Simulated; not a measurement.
# Tc of NbAs (I4_1md) from its phonons, part 2 of 2

Each step names its level of theory.

So far, log mean phonon energy ħω_log (meV): step 2 (resistivity: spin–orbit coupling, PBE spin-orbit) 22.1; step 3 (coupling and resistivity: phonons taken to their low-smearing limit, PBE) 22.0.

**4. Electron–phonon run: the database cell, unrelaxed**

Level of this step: DFT PBE, scalar-relativistic, plane waves, PAW.

The base functional is run at the starting cell, unrelaxed, so that the lattice constant is the database's and not the functional's.

input.yaml reads:

```yaml
crystal:
  lattice:
    - [-1.72585, 1.72585, 5.84]
    - [1.72585, -1.72585, 5.84]
    - [1.72585, 1.72585, -5.84]
  atoms:
    - { symbol: Nb, position: [0.0, 0.0, 0.0] }
    - { symbol: Nb, position: [0.75, 0.25, 0.5] }
    - { symbol: As, position: [0.416, 0.416, 0.0] }
    - { symbol: As, position: [0.166, 0.666, 0.5] }
kpoints:
  mp_grid: { grid: [16, 16, 16] }
hamiltonian:
  xc: pbe
scf:
  occupations: { method: methfessel_paxton, width: 0.2 }
output:
  eigenvalues: true
phonons:
  method: dfpt
  qmesh: [4, 4, 4]
  temperatures: { t_max: 1000, t_step: 50 }
  qpath:
    path:
      - [0.0, 0.0, 0.0]
      - [0.0, 0.0, 0.5]
      - [0.25, 0.25, 0.25]
      - [0.0, 0.5, 0.0]
      - [0.0, 0.0, 0.0]
      - [0.5, 0.5, -0.5]
    npoints: 6
  electrical_resistivity:
    mesh: [20, 20, 20]
    temperatures: [20.0, 50.0, 80.0, 100.0, 150.0, 200.0, 273.0, 300.0, 400.0, 500.0, 600.0, 800.0]
  superconductivity: { mesh: [20, 20, 20] }
```

On the command line:

```bash
$ dft run input.yaml --threads 16 --pin off --max-ram 122880MiB --backend cuda --events-out ev --progress --plain --runs-dir out
```

Numbers of over 12 decimals in the logs are rounded to 6 here.

What it wrote:

```text
[...]
Crystal: 4 atoms, lattice volume = 69.579 Å³
Basis set: ecut = 420 eV, 1371 PW (Γ), exchange–correlation on 96×96×96 points (8 copies of the dense FFT grid, shifted against one another)
Bands: 34, of which v1, the nominal top of the filled ones, is band 28 counted from 1 (27 counted from 0)
Symmetry: 8 space group operations
k-points: 349 of 4096 (time reversal used)
[...]
SCF iter   1: F=—  HF=-18819.584484 eV  |F-HF|=—  |Δ(HF+E_count)|=         —  Δρ=7.15e-3  dr2=2.40e-2  ethr=1.77e-3  ⟨swp⟩=5.0  Hψ=46072  notcnv=0
[...]
SCF iter   2: F=—  HF=-18819.584226 eV  |F-HF|=—  |Δ(HF+E_count)|=   2.58e-4  S|Δr|=    0.00e0  Δρ=4.22e-3  dr2=8.15e-3  ethr=4.29e-5  ⟨swp⟩=1.1  Hψ=14698  notcnv=0
[...]
SCF iter  10: F=-18819.584812 eV  HF=-18819.584812 eV  |F-HF|=7.28e-12  |Δ(HF+E_count)|=  7.28e-12  S|Δr|=    0.00e0  Δρ=5.15e-8  dr2=2.28e-12  ethr=1.00e-12  ⟨swp⟩=5.4  Hψ=46787  notcnv=0
[...]
SCF 1 converged in 10 iterations: F = -18819.584812 eV  dr2 = 2.28e-12
[...]
SCF iter   2: F=—  HF=-18819.584812 eV  |F-HF|=—  |Δ(HF+E_count)|=   9.43e-5  S|Δr|=    0.00e0  Δρ=1.81e-7  dr2=1.98e-11  ethr=1.00e-12  ⟨swp⟩=3.3  Hψ=31686  notcnv=0
[...]
SCF 2 converged in 3 iterations: F = -18819.584812 eV  dr2 = 8.78e-12
[...]
SCF 3 converged in 10 iterations: F = -18819.584812 eV  dr2 = 2.32e-12
[...]
SCF converged after 10 iterations
[...]
vibrations of 64 cells: unjudged by the run; compare a larger repeat
[...]
--- Superconductivity: potentials and phonons of a 4×4×4 supercell ---
           mesh         λ    ħω_log (meV)  μ* declared at (meV)
       20×20×20    0.0376          22.573               26.840
       10×10×10    0.0683          22.655               26.725
          5×5×5    0.1398          23.479               26.558
  λ by the species' shares of the modes' patterns: Nb 0.0188, As 0.0189
[...]
0.08          -             -    none_found    none_found    none_found    none_found     none_found
      0.10          -             -    none_found    none_found    none_found    none_found     none_found
      0.12          -             -    none_found    none_found    none_found    none_found     none_found
      0.13          -             -    none_found    none_found    none_found    none_found     none_found
      0.14          -             -    none_found    none_found    none_found    none_found     none_found
      0.16          -             -    none_found    none_found    none_found    none_found     none_found
      0.20          -             -    none_found    none_found    none_found    none_found     none_found
  none_found: no transition down to 0.1 K
[...]
vibrations of 64 cells: unjudged by the run; compare a larger repeat
[...]
```

Run time: 2.7 min. Hardware: 1 × NVIDIA GB200 with 16 threads of Arm Neoverse V2, shared host; peak memory 11 GiB.

This step gave:

```yaml
volume_per_atom: 17.39 Å³/atom
zero_point_energy: 0.1539 eV/cell
highest_frequency_solved_or_plainly_interpolated: 300.8 cm⁻¹
debye_temperature_second_moment: 401 K
resistivity_at_300_k: 54.97 μΩ cm, mean of the axes
coupling_constant_lambda: 0.03764
density_of_states_at_the_fermi_level: 0.1405 states/eV a spin and cell
log_mean_phonon_energy_omega_log: 22.57 meV
transport_coupling_constant_lambda_tr: 0.04381, 0.04381, 0.04337 (xx, yy, zz)
drude_plasma_energy: 0.8026, 0.8026, 1.11 eV (xx, yy, zz)
resistivity_times_mean_free_path: 240.7, 240.7, 120.2 × 10⁻¹⁶ Ω m² (xx, yy, zz)
second_moment_phonon_energy_omega: 26.84 meV
```

Transition temperatures:

```csv
μ*
0.08
0.1
0.12
0.13
0.14
0.16
0.2
```

The Eliashberg function α²F has structure finer than the step of the table below, so its rows give means over 2.5 meV, whole bins alone (the curve runs from 0.146 to 37.1 meV). Peaks (meV: height): α²F 24.61: 0.0192, 29.27: 0.0326, 30.73: 0.0483, 31.90: 0.0447, 32.48: 0.0783, 33.64: 0.095, 36.85: 0.0387; α²F tr 29.27: 0.0559, 30.73: 0.0472, 31.90: 0.0458, 32.77: 0.0981, 33.64: 0.111, 34.52: 0.0726, 36.85: 0.0365.

Eliashberg function α²F against phonon energy; means over each step:

```csv
phonon energy (meV),α²F,α²F tr
2.5,2.9e-4,2.4e-4
5.0,0.00103,7.8e-4
7.5,0.00176,0.00140
10.0,0.00258,0.00228
12.5,0.00220,0.00186
15.0,0.00476,0.00542
17.5,0.00926,0.0117
20.0,0.0109,0.0129
22.5,0.0132,0.0159
25.0,0.0121,0.0153
27.5,0.0103,0.0129
30.0,0.0278,0.0313
32.5,0.0526,0.0636
35.0,0.0310,0.0414
```

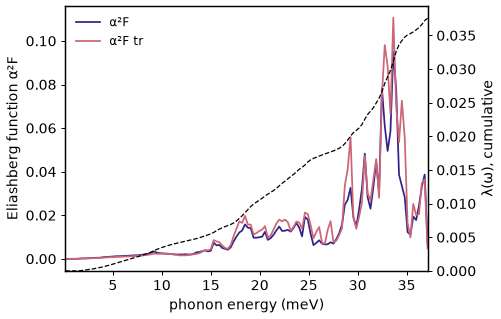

Eliashberg function α²F against phonon energy. The dashed line is the running λ.

The Eliashberg function α²F has structure finer than the step of the table below, so its rows give means over 2 meV, whole bins alone (the curve runs from 0.146 to 37.1 meV). Peaks (meV: height): α²F 24.6: 0.0192, 29.3: 0.0326, 30.7: 0.0483, 31.9: 0.0447, 32.5: 0.0783, 33.6: 0.095, 36.8: 0.0387; Nb 24.6: 0.0109, 29.3: 0.0166, 30.7: 0.0261, 31.9: 0.0211, 32.5: 0.0376, 33.6: 0.0401, 36.8: 0.0169; As 24.6: 0.0083, 29.3: 0.016, 30.7: 0.0223, 31.9: 0.0236, 32.5: 0.0407, 33.6: 0.055, 36.8: 0.0218.

Eliashberg function α²F against phonon energy; means over each step:

```csv
phonon energy (meV),α²F,Nb,As
2,1.8e-4,9.6e-5,6.8e-5
4,7.1e-4,4.0e-4,3.2e-4
6,0.00131,7.2e-4,5.9e-4
8,0.00200,0.00107,9.5e-4
10,0.00261,0.00136,0.00123
12,0.00204,0.00105,9.6e-4
14,0.00317,0.00162,0.00153
16,0.00548,0.00270,0.00277
18,0.0116,0.00580,0.00585
20,0.0106,0.00519,0.00539
22,0.0125,0.00590,0.00657
24,0.0148,0.00826,0.00652
26,0.00819,0.00573,0.00243
28,0.0135,0.00813,0.00540
30,0.0281,0.0148,0.0133
32,0.0437,0.0209,0.0229
34,0.0535,0.0228,0.0307
36,0.0219,0.00901,0.0128
```

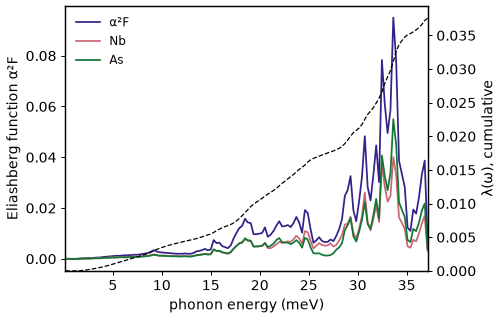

Eliashberg function α²F against phonon energy. The dashed line is the running λ.

**5. What came out**

- meshes: q 4×4×4, k 16×16×16, scattering 20×20×20
- coupling constant λ: 0.0376
- log mean phonon energy ħω_log: 22.6 meV

In words: In the last run (PBE, database cell, q 4×4×4, k 16×16×16, scattering 20×20×20), with λ = 0.038 and ħω_log = 22.6 meV, Tc at μ* = 0.13 is under 1 mK by the formulas. In that run Allen and Dynes's formula gives no transition above 0.05 K at μ* = 0.10 or more. By the run's own test λ is not converged in the fine mesh: it moves by 82 % between the two finest, and by up to 113 % in the other runs. The run's transport test calls it not converged in the mesh. Over the runs, λ takes the values 0.0531, 0.0348 and 0.0376, in the order shown. The crystal may be a metal at this level alone. μ* is a typed number, phonons are harmonic, and spin fluctuations are left out; with λ this near or under μ*(1 + 0.62 λ), the formulas give Tc only to its order of magnitude, or none.

[Logs are printed without paths, hosts, clocks, repeated set-up lines and the standing remarks that a program may print on its own settings, such as how far it seeks lower states.]

[Hosts, paths, dates, database ids (printed as entryN), source tags and the programs' standing remarks are cut or masked in the printed files.]
